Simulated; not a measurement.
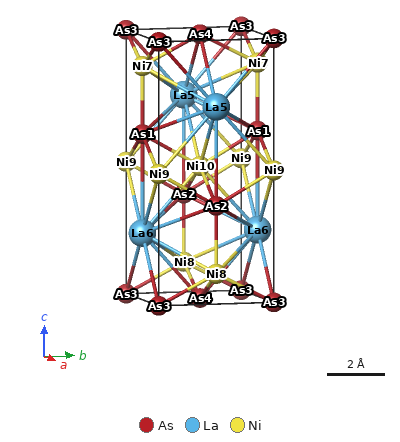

Figure 1. The input geometry (ball-and-stick view of the cell of the calculation, seen slightly off an axis; atoms are numbered from 1 in the order of the input). An atom can appear more than once, as a periodic image.

## Single-point calculation, with input and output: LaNi$_{2}$As$_{2}$ (part 1 of 2)

The run: single-point calculation of LaNi$_{2}$As$_{2}$ (P4/nmm, 10 atoms in the cell). Method and program: DFT PBE, scalar-relativistic, plane waves, PAW, spin-polarised.

The structure derives from a Materials Project entry. Figures and captions count atoms from 1; the log counts them from 0 in places.

The input:
```yaml
crystal:
  lattice:
    - [4.26264604, 0.0, 0.0]
    - [0.0, 4.26264604, 0.0]
    - [0.0, 0.0, 9.45377701]
  atoms:
    - { symbol: As, position: [0.5, 0.0, 0.62793158] }
    - { symbol: As, position: [0.0, 0.5, 0.37206842] }
    - { symbol: As, position: [0.0, 0.0, 0.0] }
    - { symbol: As, position: [0.5, 0.5, 0.0] }
    - { symbol: La, position: [0.0, 0.5, 0.74734212] }
    - { symbol: La, position: [0.5, 0.0, 0.25265788] }
    - { symbol: Ni, position: [0.5, 0.0, 0.88544158], spin: 0.8 }
    - { symbol: Ni, position: [0.0, 0.5, 0.11455842], spin: 0.8 }
    - { symbol: Ni, position: [0.0, 0.0, 0.5], spin: 0.8 }
    - { symbol: Ni, position: [0.5, 0.5, 0.5], spin: 0.8 }
basis:
  ecutwfc: 420
kpoints:
  mp_grid: { grid: [4, 4, 2] }
hamiltonian:
  xc: pbe
scf:
  occupations: { method: gaussian, width: 0.1 }
  lower_state_search: "off"
output:
  forces: true
  stress: true
  eigenvalues: true
  populations: true
magnetization:
  spin_polarized: true
```

Launch command:
```bash
dft run input.yaml --threads 8 --pin off --max-ram 14336MiB --backend cpu --events-out ev --progress --plain --runs-dir out
```

What the program printed:
```
La: projections on atomic orbitals take those of the free atom [Kr 4d10] 4f0 5s2 5p6 5d1 6s2, of charge +0.00 (hamiltonian.pseudopotentials.projection_atoms); the dataset's partial waves leave at most 1.9e-5 of an orbital's norm unspanned inside its sphere
Engine: dft, aarch64-unknown-linux-gnu
Pseudopotentials: kind: paw
Pseudopotential: As, paw, valence charge 15, recommended cutoff 420 eV (normal), As.paw
Pseudopotential: La, paw, valence charge 11, recommended cutoff 420 eV (normal), La.paw
Pseudopotential: Ni, paw, valence charge 18, recommended cutoff 420 eV (normal), Ni.paw
Functional definition: PBE
  parameter kappa = 0.804
  parameter beta = 0.06672455060314922
  exchange = pbe_x(kappa = kappa, mu = beta*pi^2/3)
  correlation = pbe_c(beta = beta)
Crystal: 10 atoms, lattice volume = 171.777 Å³
Basis set: ecut = 420 eV, 3351 PW (Γ), exchange–correlation on 60×60×128 points (8 copies of the dense FFT grid, shifted against one another)
Bands: 95, of which v1, the nominal top of the filled ones, is band 77 counted from 1 (76 counted from 0)
Symmetry: 16 space group operations
Space group: P4/nmm (ITA 129), of the structure as read, at distance tolerance 5.6e-5 Å
Magnetic group: BNS 129.411 (UNI 1071), of the structure as read, at distance tolerance 5.6e-5 Å
k-points: 12 of 32
Non-local potential: As, projectors of the file, l = 0: 2, l = 1: 2, l = 2: 3, l = 3: 1
Non-local potential: La, projectors of the file, l = 0: 3, l = 1: 2, l = 2: 2, l = 3: 3
Non-local potential: Ni, projectors of the file, l = 0: 3, l = 1: 2, l = 2: 3, l = 3: 1
PAW form: soft (Blöchl's): semilocal exchange-correlation on the pseudo side does not see the compensation charge
PAW one-centre angular grid: As, 590 points (default); XC on 64 Gauss nodes
PAW one-centre angular grid: La, 590 points (default); XC on 64 Gauss nodes
PAW one-centre angular grid: Ni, 590 points (default); XC on 64 Gauss nodes
Initial density: superposition of atomic densities (chi_scale 0.1, normalization cell, long waves kept (reshape's long-wave potential 0.01 eV rms))
Starting moments: Σ|m| = 3.2 μB on 4 of 10 sites
Initial wavefunctions: pseudopotential atomic-orbital guess
Functional: x = pbe(κ = 0.804, μ = 0.2195149727645171), c = pbe(β = 0.06672455060314922)
SCF iter   1: F=—  HF=-55293.158083 eV  |F-HF|=—  |Δ(HF+E_count)|=         —  Δρ=4.07e-2 (↑4.07e-2 ↓3.92e-2)  dr2=6.98e0  dr2_m=1.80e0  M=0.808 μB ∫|m|=1.331 μB  β_m=0.30  ethr=3.10e-3  ⟨swp⟩=5.8  Hψ=7444  notcnv=0
preconditioner: auto → Resta (q_TF=auto, 2.679 Å⁻¹)  ε∞=13.1  [insulator: Δε(μ)=0.099 eV  Ē_g=7.181 eV  σ=0.100 eV  W_gap=0.51  n_scr=56 (ndim 8)  ℏωp=25.0 eV  f_vac=0.000  D(μ)=3.69/eV (n_scr^D=16)  ε∞_Penn≈13.1]
spin=Collinear: Resta preconditioning applied to the charge; magnetization (m = ρ↑ − ρ↓) channel mixes plain (no charge-response kernel on spin).
SCF iter   2: F=—  HF=-55292.717406 eV  |F-HF|=—  |Δ(HF+E_count)|=   4.41e-1  Δρ=4.09e-2 (↑2.68e-2 ↓4.09e-2)  dr2=3.68e0  dr2_m=1.16e0  M=0.753 μB ∫|m|=1.145 μB  β_m=0.30  ethr=3.10e-3  ⟨swp⟩=2.1  Hψ=2832  notcnv=0  defer=250
preconditioner: auto → Kerker (q_TF=auto, 2.679 Å⁻¹)  [metal: Δε(μ)=0.066 eV  Ē_g=7.472 eV  σ=0.100 eV  W_gap=0.33  n_scr=56 (ndim 8)  ℏωp=25.0 eV  f_vac=0.000  D(μ)=5.99/eV (n_scr^D=54)]
spin=Collinear: Kerker preconditioning applied to the charge; magnetization (m = ρ↑ − ρ↓) channel mixes plain (no charge-response kernel on spin).
SCF iter   3: F=—  HF=-55292.632896 eV  |F-HF|=—  |Δ(HF+E_count)|=   8.45e-2  Δρ=3.37e-2 (↑2.93e-2 ↓3.37e-2)  dr2=4.18e0  dr2_m=8.55e-1  M=0.510 μB ∫|m|=0.922 μB  β_m=0.30  ethr=2.39e-3  ⟨swp⟩=2.7  Hψ=2823  notcnv=0  defer=250
SCF iter   4: F=—  HF=-55292.289674 eV  |F-HF|=—  |Δ(HF+E_count)|=   3.43e-1  Δρ=2.22e-2 (↑2.22e-2 ↓1.53e-2)  dr2=2.86e-1  dr2_m=5.06e-1  M=0.479 μB ∫|m|=0.828 μB  β_m=0.30  ethr=2.39e-3  ⟨swp⟩=2.7  Hψ=3369  notcnv=0  defer=266
SCF iter   5: F=—  HF=-55292.282963 eV  |F-HF|=—  |Δ(HF+E_count)|=   6.71e-3  Δρ=1.81e-2 (↑1.29e-2 ↓1.81e-2)  dr2=1.21e-1  dr2_m=3.66e-1  M=0.377 μB ∫|m|=0.674 μB  β_m=0.30  ethr=1.86e-4  ⟨swp⟩=2.0  Hψ=3530  notcnv=0  defer=266
SCF iter   6: F=—  HF=-55292.274700 eV  |F-HF|=—  |Δ(HF+E_count)|=   8.26e-3  Δρ=1.38e-2 (↑1.38e-2 ↓1.10e-2)  dr2=5.00e-2  dr2_m=2.37e-1  M=0.314 μB ∫|m|=0.588 μB  β_m=0.30  ethr=7.85e-5  ⟨swp⟩=2.0  Hψ=3987  notcnv=0  defer=266
SCF iter   7: F=—  HF=-55292.292416 eV  |F-HF|=—  |Δ(HF+E_count)|=   1.77e-2  Δρ=1.17e-2 (↑1.17e-2 ↓8.49e-3)  dr2=1.79e-2  dr2_m=1.60e-1  M=0.259 μB ∫|m|=0.503 μB  β_m=0.30  ethr=3.25e-5  ⟨swp⟩=2.0  Hψ=2885  notcnv=0  defer=269
SCF iter   8: F=—  HF=-55292.299852 eV  |F-HF|=—  |Δ(HF+E_count)|=   7.44e-3  Δρ=8.68e-3 (↑8.68e-3 ↓7.92e-3)  dr2=1.51e-3  dr2_m=1.08e-1  M=0.222 μB ∫|m|=0.429 μB  β_m=0.30  ethr=1.16e-5  ⟨swp⟩=2.0  Hψ=3857  notcnv=0  defer=267
SCF iter   9: F=—  HF=-55292.305634 eV  |F-HF|=—  |Δ(HF+E_count)|=   5.78e-3  Δρ=7.11e-3 (↑6.59e-3 ↓7.11e-3)  dr2=5.46e-4  dr2_m=7.38e-2  M=0.190 μB ∫|m|=0.367 μB  β_m=0.30  ethr=9.79e-7  ⟨swp⟩=2.3  Hψ=3632  notcnv=0  defer=261
Mixer restart at iter 9: flushing history
spin-set hold released at iteration 9 (site moments contracting): the magnetisation degrees of freedom join the quasi-Newton model from the next iteration; the mixer history was flushed
SCF iter  10: F=—  HF=-55292.310046 eV  |F-HF|=—  |Δ(HF+E_count)|=   4.41e-3  Δρ=5.76e-3 (↑5.61e-3 ↓5.76e-3)  dr2=1.57e-4  dr2_m=5.08e-2  M=0.162 μB ∫|m|=0.314 μB  β_m=0.47  ethr=3.54e-7  ⟨swp⟩=2.0  Hψ=3757  notcnv=0  defer=257
SCF iter  11: F=—  HF=-55292.322750 eV  |F-HF|=—  |Δ(HF+E_count)|=   1.27e-2  Δρ=4.00e-3 (↑3.12e-3 ↓4.00e-3)  dr2=5.32e-2  dr2_m=5.94e-3  M=0.065 μB ∫|m|=0.126 μB  β_m=0.43  ethr=1.02e-7  ⟨swp⟩=3.2  Hψ=5078  notcnv=0  defer=257
SCF iter  12: F=—  HF=-55292.320259 eV  |F-HF|=—  |Δ(HF+E_count)|=   2.49e-3  Δρ=1.04e-3 (↑2.66e-4 ↓1.04e-3)  dr2=1.27e-3  dr2_m=5.96e-4  M=0.016 μB ∫|m|=0.042 μB  β_m=0.54  ethr=1.02e-7  ⟨swp⟩=3.0  Hψ=4671  notcnv=0  defer=257
SCF iter  13: F=—  HF=-55292.320586 eV  |F-HF|=—  |Δ(HF+E_count)|=   3.27e-4  Δρ=9.79e-4 (↑9.79e-4 ↓6.42e-4)  dr2=2.69e-3  dr2_m=2.54e-4  M=0.009 μB ∫|m|=0.027 μB  β_m=0.53  ethr=1.02e-7  ⟨swp⟩=2.3  Hψ=3939  notcnv=0  defer=252
SCF iter  14: F=—  HF=-55292.320419 eV  |F-HF|=—  |Δ(HF+E_count)|=   1.67e-4  Δρ=4.52e-4 (↑2.27e-4 ↓4.52e-4)  dr2=8.96e-5  dr2_m=1.79e-4  M=0.007 μB ∫|m|=0.022 μB  β_m=0.76  ethr=1.02e-7  ⟨swp⟩=2.0  Hψ=3917  notcnv=0  defer=252
SCF iter  15: F=—  HF=-55292.320499 eV  |F-HF|=—  |Δ(HF+E_count)|=   8.00e-5  Δρ=9.79e-5 (↑8.80e-5 ↓9.79e-5)  dr2=2.09e-5  dr2_m=7.42e-6  M=0.001 μB ∫|m|=0.005 μB  β_m=0.74  ethr=5.82e-8  ⟨swp⟩=2.0  Hψ=3719  notcnv=0  defer=252
SCF iter  16: F=—  HF=-55292.320491 eV  |F-HF|=—  |Δ(HF+E_count)|=   8.13e-6  Δρ=6.49e-5 (↑6.49e-5 ↓4.63e-5)  dr2=1.26e-5  dr2_m=8.15e-7  M=-0.000 μB ∫|m|=0.002 μB  β_m=0.87  ethr=1.36e-8  ⟨swp⟩=2.0  Hψ=3763  notcnv=0  defer=252
SCF iter  17: F=—  HF=-55292.320493 eV  |F-HF|=—  |Δ(HF+E_count)|=   2.63e-6  Δρ=8.17e-5 (↑8.17e-5 ↓6.51e-5)  dr2=2.63e-5  dr2_m=2.31e-7  M=-0.000 μB ∫|m|=0.001 μB  β_m=0.86  ethr=8.19e-9  ⟨swp⟩=2.0  Hψ=2898  notcnv=0  defer=252
SCF iter  18: F=—  HF=-55292.320491 eV  |F-HF|=—  |Δ(HF+E_count)|=   2.54e-6  Δρ=9.04e-6 (↑9.04e-6 ↓3.86e-6)  dr2=1.75e-7  dr2_m=1.86e-8  M=-0.000 μB ∫|m|=0.000 μB  β_m=0.83  ethr=8.19e-9  ⟨swp⟩=2.0  Hψ=2709  notcnv=0  defer=252
iter 19 did not close the SCF: its close was put off for a magnetic moment that had not settled (scf_convergence_deferred on its scf_iter line)
SCF iter  19: F=-55292.320491 eV  HF=-55292.320491 eV  |F-HF|=1.32e-9  |Δ(HF+E_count)|=   2.22e-8  Δρ=1.44e-6 (↑6.91e-7 ↓1.44e-6)  dr2=2.52e-9  dr2_m=1.40e-9  M=-0.000 μB ∫|m|=0.000 μB  β_m=0.92  ethr=6.49e-11  ⟨swp⟩=11.3  Hψ=10291  notcnv=0
SCF iter  20: F=-55292.320491 eV  HF=-55292.320491 eV  |F-HF|=1.16e-10  |Δ(HF+E_count)|=   1.28e-9  Δρ=2.16e-7 (↑2.16e-7 ↓1.66e-7)  dr2=1.20e-10  dr2_m=2.61e-11  M=-0.000 μB ∫|m|=0.000 μB  ethr=1.64e-12  ⟨swp⟩=1.9  Hψ=5926  notcnv=0
WARN: the starting moments were not kept: the SCF closed with an absolute magnetisation of 1.5e-5 μB, where they sum to 3.2 μB in size (4 sites). That is at most 0.1 of that sum. Measured as dr2_m measures the in/out step, that magnetisation stands 4.1e-11 eV from none, at or under the dr2_threshold of 1.0e-7 eV: it is no larger than a step whose dr2_m would equal this threshold. The system may hold no moment; this SCF shows only that its start led to no more than that. To try another start: raise the starting moments (crystal.atoms[].spin, magnetization.per_species, magnetization.initial_magnetization, or on a non-collinear deck that types none of these the spinor_matrix: blocks that start its atoms; where the total moment is fixed, keep their sum and leave initial_magnetization as it is; typed ones take the place of any that the run laid by itself, positive ones on a crystal's lanthanoids without a Hubbard term where scf.initial_density.shell_occupations: [] is typed) or, if the notice of its spin-set hold's release reads "site moments contracting" or "site moments show no strong build", lengthen the hold (scf.mixing.spin_hold: { on: { confirm: 4 } }). Each may lead to a state that holds a moment. A second SCF, from the converged charge density, with the starting moments and any scf.initial_density.shell_occupations laid on it anew, would have followed, and was not run: the deck does not ask for one (magnetization.retry_lost_moments is false, the default). To let it run, set magnetization.retry_lost_moments: true and run the deck again, where that key's refused combinations let it; where memory then withholds it, that run's warning says so.
SCF 1 converged in 20 iterations: F = -55292.320491 eV  dr2 = 1.20e-10
  greatest PAW one-centre occupation: 1.001 electrons in one spin orbital (limit 2), on the Ni atom at site 9 (counted from 0), in its partial waves of l = 1
```

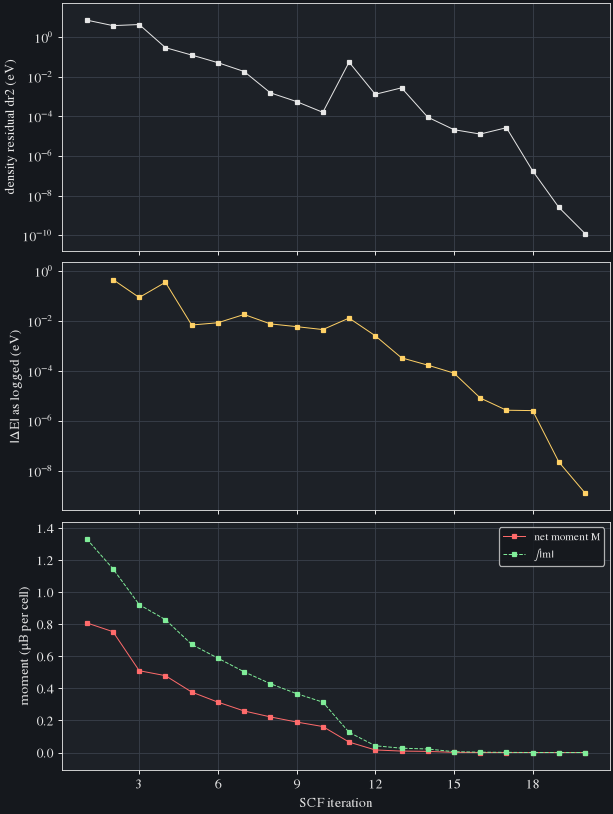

Figure 2. Convergence of the self-consistent field: density residual dr2, size of the energy change and magnetic moment against the SCF iteration. The residual falls unevenly and jumps up by a factor of two or more 3 times on the way down. The net moment goes from 0.8 to 0.0 μB per cell, and ∫|m| falls to zero.

```
SCF converged after 20 iterations
Magnetization: -0.0000 μB (77.0000 up, 77.0000 down)
Absolute magnetization: 0.0000 μB (∫|ρ↑−ρ↓|, with the PAW one-centre terms)
Spin contamination: 0.0000 ħ² per cell (⟨S²⟩ above its minimum at these occupations)
Per-site moments (μB) at R_I (Å): [(-6.430535811457409e-7, 1.0042073736111032), (-6.430535809735234e-7, 1.004207373611104), (-7.154320327910403e-8, 0.9861638759554814), (-7.154320314815551e-8, 0.9861638759554814), (5.5221774822851894e-8, 1.3051088905653259), (5.522177431811785e-8, 1.3051088905653259), (-1.3290940719941847e-6, 0.9861638759554814), (-1.3290940721303294e-6, 0.9861638759554814), (-1.6590592229459116e-6, 1.0108585639502854), (-1.6590592230103532e-6, 1.0108585639502854)]
Free energy (F): -55292.320491 eV
Harris-Foulkes:  -55292.320491 eV  (|F-HF|=1.16e-10)
Internal energy: -55292.298282 eV  (E = F + TS)
E sigma→0 (E₀):  -55292.309387 eV
Entropy (-TS):   -0.022209 eV (-2.221 meV/atom)
Fermi energy:    15.167486 eV
```

Cost: the PBE single point behind this (10 atoms in its input) took 7.5 s of wall time on 8 threads of Arm Neoverse V2, with a peak memory of 1.1 GiB. The host was shared, so the time is rough. The program was a development build.
